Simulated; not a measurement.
# Resistivity of K from phonon scattering

K (space group Im3̄m, No. 229), a = 5.286 Å. Computed with PBE: phonons by linear response on 4 × 4 × 4 wavevectors and couplings interpolated to a 16 × 16 × 16 mesh, at the computed lattice constants.

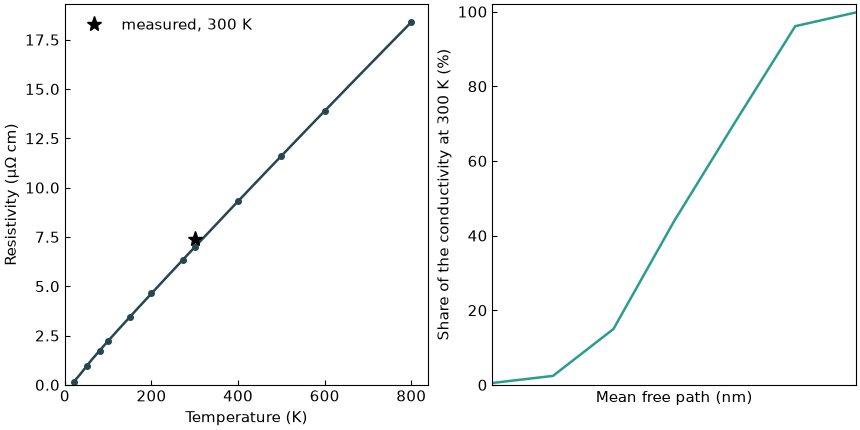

At 300 K scattering by phonons gives 6.99 μΩ cm. The measured resistivity of K is 7.39 μΩ cm, so the calculation is 5 % too low. Above room temperature the resistivity rises as T to the power 0.99, in proportion to T, as the number of phonons does. At 300 K electrons with mean free paths under 32 nm carry half of the current; wires thinner than that conduct clearly worse than the bulk. Between the two finest meshes of electron states the value at 300 K still changes by 6 %. Impurities, defects and surfaces, which add to the resistivity of a real sample, are left out.

Run time: 4 min on 4 threads of Arm Neoverse V2, shared host (DFPT phonons and electron-phonon coupling, PBE, K, 1 atom, k-mesh 12×12×12, cutoff 420 eV, q-mesh 4×4×4, dense mesh 16×16×16).
